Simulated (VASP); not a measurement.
# Bands of AgI along high-symmetry lines by LDA, PBE and r²SCAN

AgI, cubic, space group F4̄3m (No. 216), with a = 6.473 Å. The same cell and path were run with LDA, PBE and r²SCAN in VASP. Each set has its zero at its own valence-band top.

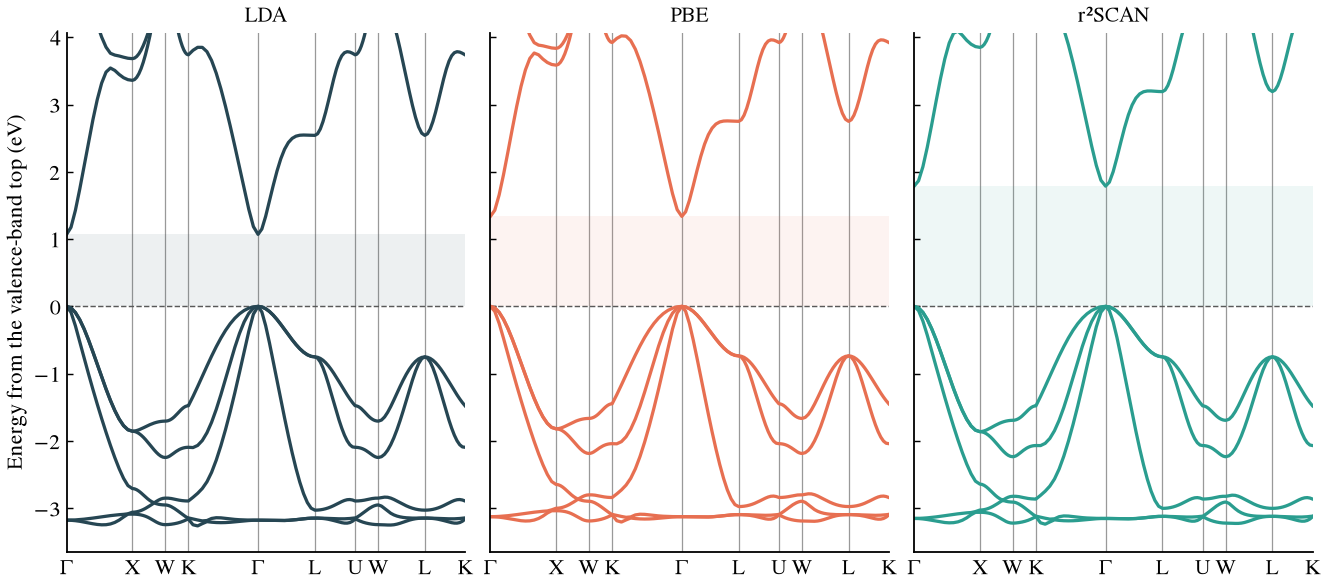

| functional | gap on the path (eV) | smallest vertical gap (eV) | valence top | conduction bottom |
| --- | --- | --- | --- | --- |
| LDA | 1.07 | 1.07 | Γ | Γ |
| PBE | 1.34 | 1.34 | Γ | Γ |
| r²SCAN | 1.79 | 1.79 | Γ | Γ |

r²SCAN gives the widest gap on this path, 1.79 eV, and LDA the narrowest, 1.07 eV: 0.72 eV apart. Both band edges stay at the same points. Spin–orbit coupling is left out; with I in the crystal it would split and shift some of these bands, gaps included.

Values given without a source come from calculations.

Measured cost of the runs behind these results (VASP, SCF and bands, AgI, 2 atoms, k-mesh 4×4×4, cutoff 400 eV), all on 4 MPI ranks of Intel Xeon Platinum 8488C (Sapphire Rapids), shared host:

| level | wall time |
| --- | --- |
| LDA | 35 s |
| PBE | 34 s |
| r2SCAN | 1.8 min |
